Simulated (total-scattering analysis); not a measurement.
# S(Q) of amorphous Si

The sample is amorphous Si at 300 K, 800 atoms in a periodic box. The method: classical molecular dynamics, modified Tersoff potential (Kumagai, Izumi, Hara and Sakai, Comput. Mater. Sci. 39, 457 (2007)). The density is 2.38 g/cm³. All curves are averages over 8.4 ps. How it was made: 800 atoms placed at random at 2.4 g/cm³, melted at 2600 K for 8 ps, cooled at 50 K/ps. So fast a quench leaves no time for crystals. In real amorphous material nearly every atom has four neighbours; what goes beyond that here comes from the fast quench and the potential.

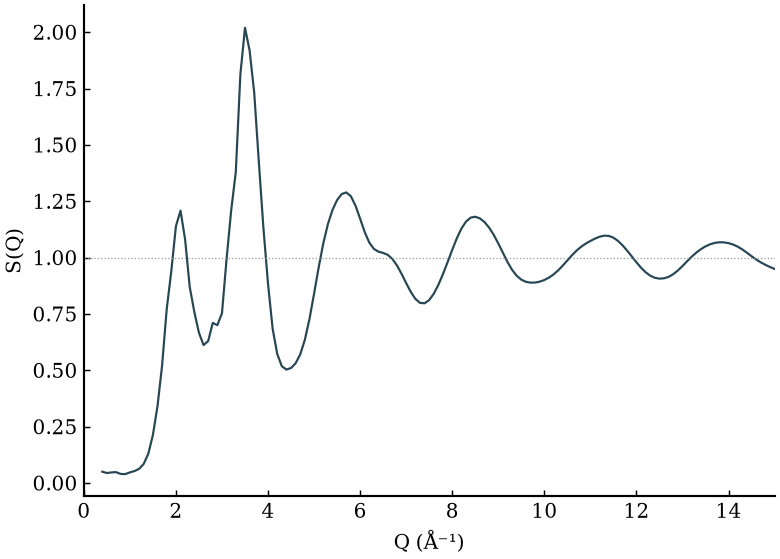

S(Q) has its highest peak at Q = 3.50 Å⁻¹, where it reaches about 2.0. With a single element every pair has the same weight, so X-rays and neutrons give the same S(Q). The nearest neighbours lie 2.36 Å apart. A smaller peak comes before it, at 2.1 Å⁻¹. Further peaks follow at 5.7 and 8.5 Å⁻¹, lower and lower as S(Q) settles to 1. Beyond 6 Å⁻¹ the maxima of the curve follow one another every 2.67 Å⁻¹ or so. Such a ripple comes from one sharp distance of about 2π/2.67 = 2.4 Å: the nearest Si–Si pairs, 2.36 Å apart.

Run time: 5.9 min on 1 thread of AMD EPYC 9R14 (Zen 4), shared host (LAMMPS, dynamics of 91702 steps in all, Si, 800 atoms).
